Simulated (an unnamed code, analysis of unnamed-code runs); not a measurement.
# Charge state 0 of B_Al in AlN (P6_3mc), part 2 of 2

Wanted: the geometry of B_Al at charge 0 in AlN (P6_3mc), and the states that it brings. We take a cell of 72 host atoms with 1 Al taken out and 1 B put in.

unnamed code; plane-wave PAW DFT, PBE; relaxation and single points of a defect supercell.

So far: Set-up; Geometry, PBE.

### Step 2. Geometry, PBE (continued)

Level of this step: plane-wave PAW DFT, PBE; relaxation of all atoms of a defect supercell; PAW set soft_1 (unnamed code).

The steps of the relaxation:

```csv
step,energy less that of the first step (eV),largest force component (eV/Å)
1,0.0000,2.2509
2,-2.0758,1.5555
3,-2.8763,0.3295
4,-2.8863,0.3358
5,-2.8991,0.0090
6,-2.8991,0.0091
```

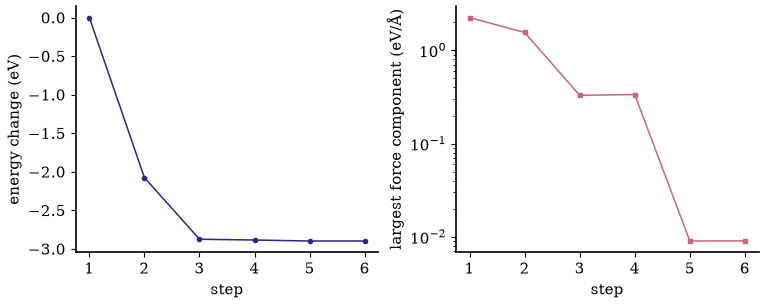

Energy and largest force along the relaxation.

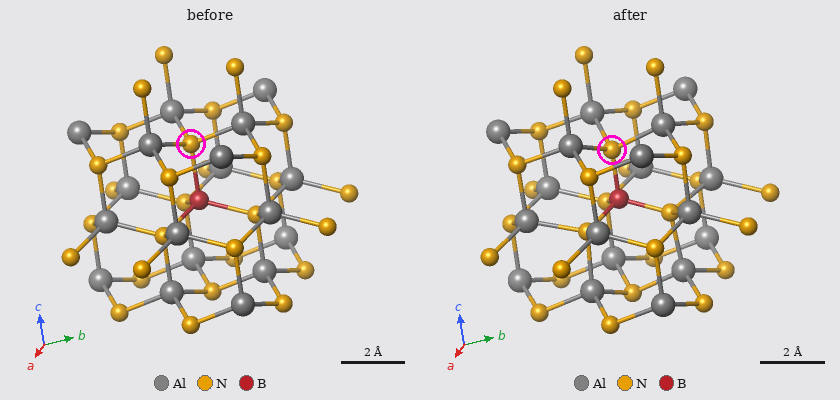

Before and after: the atoms that start within 5 Å of the centre. N40, which moves most, is ringed if it is among them.

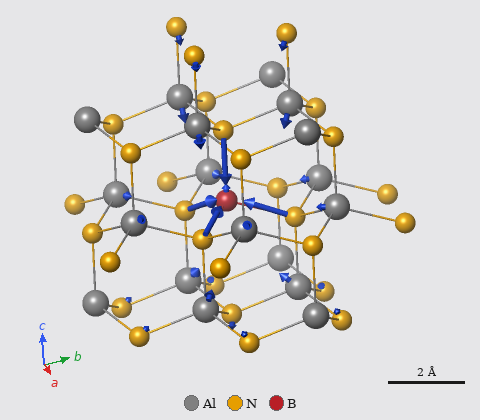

Displacements in the relaxation from the typed sites near the centre, exaggerated, the mean shift taken out; the longest in the cell stands for 0.22 Å.

The atoms that moved most (Å, from the sites as typed, ahead of the random displacement, the mean shift of all atoms taken out):

```csv
atom,dx,dy,dz,length
N40,0.000,0.000,-0.220,0.220
N11,0.175,0.102,0.081,0.218
N35,-0.175,0.101,0.080,0.218
N43,0.000,-0.202,0.081,0.217
Al37,-0.017,0.010,-0.070,0.073
Al13,0.016,0.010,-0.070,0.073
Al45,0.000,-0.019,-0.070,0.073
Al41,0.000,-0.047,0.040,0.061
```

The largest force component ends at 0.0091 eV/Å, within the tolerance of 0.01 eV/Å. The energy fell by 2.90 eV, counted from the randomly displaced start.

Neighbours of B34 at the end:

```csv
atom,distance (Å)
N40,1.656
N43,1.697
N11,1.697
N35,1.697
Al45,2.992
Al37,2.993
Al13,2.993
Al41,3.063
Al9,3.064
Al33,3.064
Al42,3.089
Al58,3.089
Al66,3.089
Al10,3.090
Al2,3.090
Al26,3.090
```

### Step 3. Levels and charges at this geometry

Defect states can disperse in a cell of this size, so the energy is taken again at a 2×2×2 shifted mesh, on the relaxed structure. This run also reports how far each state near the gap is spread.

The sampling is now a 2×2×2 shifted mesh.

q0.point/input.yaml reads:

```yaml
crystal:
  checkpoint: "../q0.relax_smeared.run"
  host: checkpoint
basis:
  ecutwfc: 420
  xc_grid: 2
hamiltonian:
  xc: pbe
  pseudopotentials: { kind: paw, paw: { folder: soft_1 } }
kpoints:
  mp_grid: { grid: [2, 2, 2], shift: [0.5, 0.5, 0.5] }
scf:
  occupations: { method: fermi_dirac, width: 0.01 }
  max_iter: 80
output:
  forces: true
  eigenvalues: true
  charged_corrections:
    epsilon: [4.49, 4.49, 4.72]
    static_epsilon: [8.15, 8.15, 9.65]
    defect_position: [0.444444, 0.555556, 0.499618]
  eigenstates: { localisation: true }
  populations: true
  band_densities: [{ bands: [v1, v1] }, { bands: [c1, c1] }]
  write_density: true
  write_potential: true
  volumetric_format: npy
checkpoint:
  read: "../q0.relax_smeared.run"
  write: "../q0.point.run"
  compress: false
  write_wavefunctions: false
  write_every: 100000
```

On the command line:

```console
dft run input.yaml --threads 4 --pin off --max-ram 7536MiB --backend cpu --events-out ev --progress --plain --runs-dir out
```

Numbers of over 12 decimals in the logs are rounded to 6 here.

The program printed:

```text
[...]
crystal.checkpoint: the structure is that of <dir>, a `relax` run, at its step 6: its result, under pbe at a charge of 0 e; 72 atoms read, 0 with a starting moment; crystal.structure_sha256 for this input is
[...]
Crystal: 72 atoms, lattice volume = 766.132 Å³
Basis set: ecut = 420 eV, 14913 PW (Γ), exchange–correlation on 128×128×144 points (8 copies of the dense FFT grid, shifted against one another)
Bands: 216, of which v1, the nominal top of the filled ones, is band 144 counted from 1 (143 counted from 0)
Symmetry: 1 space group operations
[...]
k-points: 4 of 8 (time reversal used)
[...]
SCF iter   7: F=-32889.428640 eV  HF=-32889.428640 eV  |F-HF|=1.05e-8  |Δ(HF+E_count)|=   2.66e-7  Δρ=2.90e-6  dr2=5.88e-8  ethr=3.47e-11  ⟨swp⟩=12.2  Hψ=5372  notcnv=0
SCF 1 converged in 7 iterations: F = -32889.428640 eV  dr2 = 5.88e-8
[...]
SCF converged after 7 iterations
Free energy (F): -32889.428640 eV
[...]
Internal energy: -32889.428640 eV  (E = F + TS)
E sigma→0 (E₀):  -32889.428640 eV
Fermi energy:    9.088057 eV
[...]
--- Forces (eV/Å), atoms counted from 1 ---
  atom   1  Al     0.00208858    -0.00779677     0.06205537
  atom   2  Al    -0.02016528    -0.00131803     0.06034441
  [... 8 atoms left out ...]
  atom  11  N      0.04695988     0.01958334    -0.12412978
  [... 1 atom left out ...]
  atom  13  Al     0.01287440     0.00257322     0.06926018
  [... 19 atoms left out ...]
  atom  33  Al     0.01639164    -0.00924916     0.08549685
  atom  34  B     -0.00285816    -0.00193898     0.07143128
  atom  35  N     -0.04485025     0.02480723    -0.12327000
  [... 1 atom left out ...]
  atom  37  Al    -0.01070144     0.00380219     0.07250522
  [... 2 atoms left out ...]
  atom  40  N     -0.00091197     0.00273264     0.03284925
  atom  41  Al    -0.00006556     0.02041572     0.08338417
  [... 1 atom left out ...]
  atom  43  N      0.00414529    -0.05264496    -0.12614720
  [... 1 atom left out ...]
  atom  45  Al     0.00285549    -0.00966205     0.06909774
  [... 27 atoms left out ...]
  max |Σ_I F_I| component: 1.82e-4 eV/Å
--- Band table (eV) ---
[...]
[... further k-points left out ...]
--- Löwdin populations: 72 sites ---
  site symbol       q [e]
     0     Al      1.9302
     1     Al      1.9342
  [... 8 atoms left out ...]
    10      N      5.8120
  [... 1 atom left out ...]
    12     Al      1.9295
  [... 19 atoms left out ...]
    32     Al      1.9386
    33      B      2.6742
    34      N      5.8119
  [... 1 atom left out ...]
    36     Al      1.9295
  [... 2 atoms left out ...]
    39      N      5.8200
    40     Al      1.9385
  [... 1 atom left out ...]
    42      N      5.8119
  [... 1 atom left out ...]
    44     Al      1.9295
  [... 27 atoms left out ...]
  spilling = 0.007498 (of n_electrons = 288.000000)
--- Band densities, each state counted as filled ---
  window                                       electrons  max residual (eV)  cut levels
  bands: [v1, v1]                               2.000000             1.5e-9           0
  bands: [c1, c1]                               2.000000             2.7e-4           0
```

The job ended after 37 s (4 threads of Arm Neoverse V2, shared host; peak memory 3.1 GiB).

Under PBE at a 2×2×2 shifted mesh the largest force component on this structure is 0.13 eV/Å, so it isn't at rest in these settings.

From eigenstates.tsv, first k-point; energies on the run's zero. The participation number counts the atoms that a state is spread over, of 72; bands count from 0.

```csv
spin,band,energy (eV),occupation,participation,largest share on,share
both,138,6.338,2.00,39.5,N40,0.07
both,139,6.375,2.00,37.5,N35,0.07
both,140,6.536,2.00,43.2,N19,0.04
both,141,6.565,2.00,38.6,N35,0.06
both,142,6.575,2.00,34.7,N43,0.06
both,143,6.693,2.00,44.2,N35,0.04
both,144,11.881,0.00,51.1,N35,0.04
both,145,12.003,0.00,64.3,Al41,0.03
both,146,12.070,0.00,64.9,Al30,0.03
both,147,12.339,0.00,65.4,Al30,0.03
both,148,12.356,0.00,61.1,Al10,0.04
```

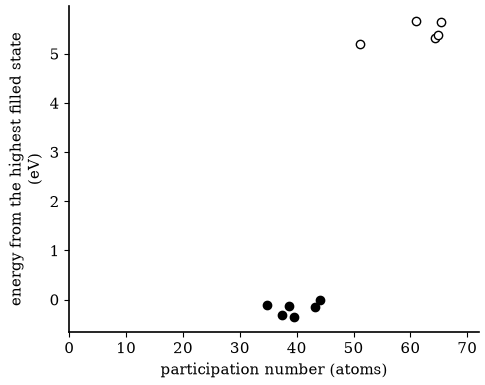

States next to the filling edge at the first k-point: energy against spread. Filled marks are occupied, open marks empty.

Under PBE at the first k-point of a 2×2×2 shifted mesh, the highest filled state is spread over 44 of 72 atoms, and the lowest empty one, 5.19 eV above it, is spread over 51 of 72 atoms.

Löwdin populations of the atoms near the centre, and their excess over far atoms of the same element, which can also hold differences between inequivalent host sites (the log counts sites from 0):

```csv
atom,distance from the centre (Å),electrons,excess
B34,0.03,2.674,-
N35,1.69,5.812,-0.196
N43,1.69,5.812,-0.196
N11,1.69,5.812,-0.196
N40,1.69,5.820,-0.188
Al37,3.02,1.929,-0.001
Al45,3.02,1.930,-0.001
Al13,3.02,1.929,-0.001
```

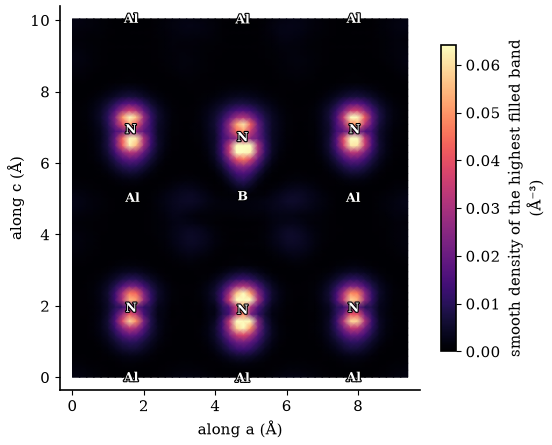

Smooth density of the highest filled band in the ac plane at fractional y = 0.556, through the centre, with atoms of Al and N and B within 0.45 Å of it.

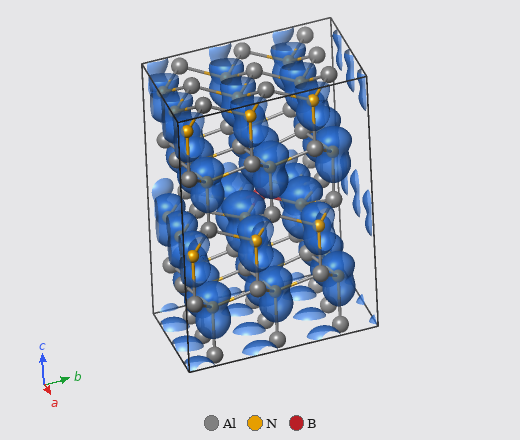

Surface of smooth density of the highest filled band = 0.005 Å⁻³, which holds about 70 % of the integral of its size.

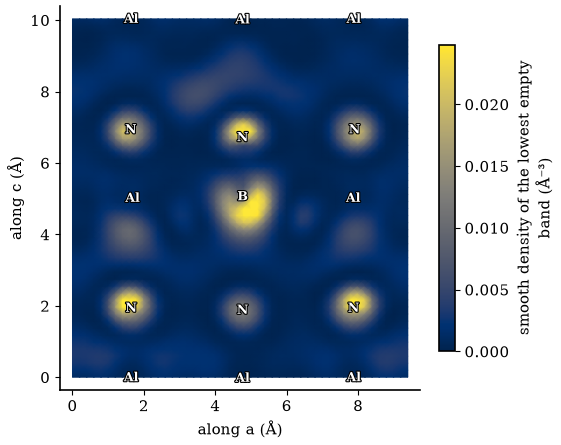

Smooth density of the lowest empty band in the ac plane at fractional y = 0.556, through the centre, with atoms of Al and N and B within 0.45 Å of it.

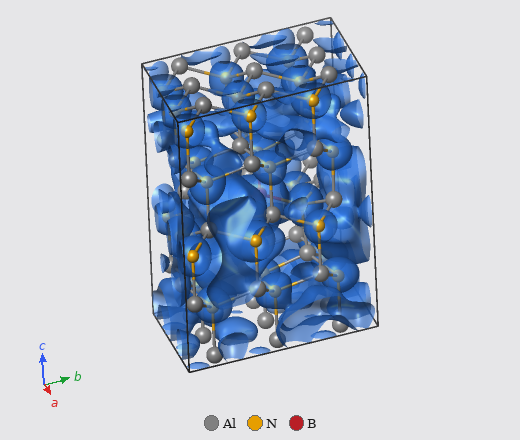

Surface of smooth density of the lowest empty band = 0.0025 Å⁻³, which holds about 70 % of the integral of its size.

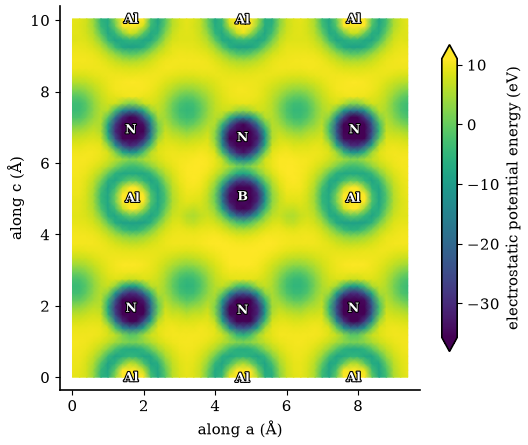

Electrostatic potential energy in the ac plane at fractional y = 0.556, through the centre, with atoms of Al and N and B within 0.45 Å of it. With pseudopotentials it is smooth inside the atoms' cores, unlike the true potential.

From the caveats of place-levels on the PBE run of this state at a 2×2×2 shifted mesh, each cut to its opening words:

- charge 0: its displacements don't fall off away from the defect: farther atoms stand 0.012 Å off the host's places

### Step 4. Outcome

- charge: 0
- total moment: none, the run has no spin polarisation
- energy gained in the first finished relaxation of this state as set up: 2.90 eV, from the randomly displaced start
- largest displacement from the ideal sites: 0.22 Å
- neighbours of B34: N 1.66, N 1.70, N 1.70, N 1.70, Al 2.99, Al 2.99, Al 2.99 Å
- move of B34 off its site: 0.04 Å
- highest filled state at the first k-point: spread over 44 of 72 atoms
- lowest empty state at the first k-point: 5.19 eV above it, spread over 51 of 72 atoms

**Reading.** At charge 0 the cell relaxes by 2.90 eV from its start (a figure that depends in part on that start) in its first finished relaxation; after the last one (PBE) atoms stand up to 0.22 Å from the ideal sites; at the first k-point the highest filled state is spread over 44 of 72 atoms and the lowest empty one lies 5.19 eV above it. place-levels (PBE) holds charge 0 at 0 μB, and puts (+1/0) at -0.03 eV (with band filling) above the valence top, with a gap of 4.02 eV. The energy fell by 2.899 eV from the randomly displaced start; against the sites as typed, N40 ends farthest off, by 0.22 Å, once the mean shift is taken out. Limits: PBE makes the gap too small and tends to spread out bound carriers; force components of up to 0.13 eV/Å remain in a run at the final settings.

[Logs are printed without paths, hosts, clocks, repeated set-up lines and the standing remarks that a program may print on its own settings, such as how far it seeks lower states.]

[Hosts, paths, dates, database ids (printed as entryN), source tags and the programs' standing remarks are cut or masked in the printed files.]

[A defect's name tells the site on which it was built; relaxed atoms can leave that site.]

[For some hosts the program warned that the k-mesh of the response run may be too coarse for force constants and the static dielectric constant; such warnings are not shown here.]
